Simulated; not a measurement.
# Relaxation around Sb on the Si site in SiO₂

Sb on the Si site in SiO₂, a crystal with space group P3₁21: charge state −1, in a supercell of 72 atoms. The atoms were relaxed with r²SCAN.

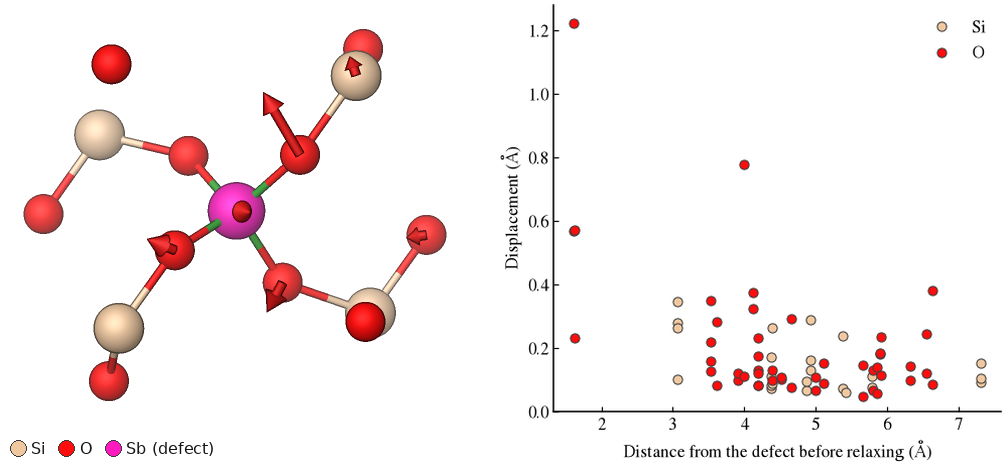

Left: the surroundings of the defect before relaxing, with arrows that show the displacements. Right: how far each other atom moves.

The nearest neighbours of the Sb atom are four O. Their distance from it grows from 1.61 to 2.04 Å on average. They don't all do so alike: afterwards they lie between 1.98 and 2.13 Å away. Most of their motion is sideways. Sb itself leaves the site's centre by 0.49 Å. The largest displacement of another atom is 1.22 Å; beyond 4.9 Å, half the shortest distance between a defect and its periodic image, no atom moves by more than 0.39 Å.

Cost of the run (relaxation of atoms, r2SCAN, Si23SbO48, 72 atoms, charge -1, k-mesh 1×1×1, cutoff 500 eV): 6.1 min of wall time on 4 threads of Arm Neoverse V1, shared host.
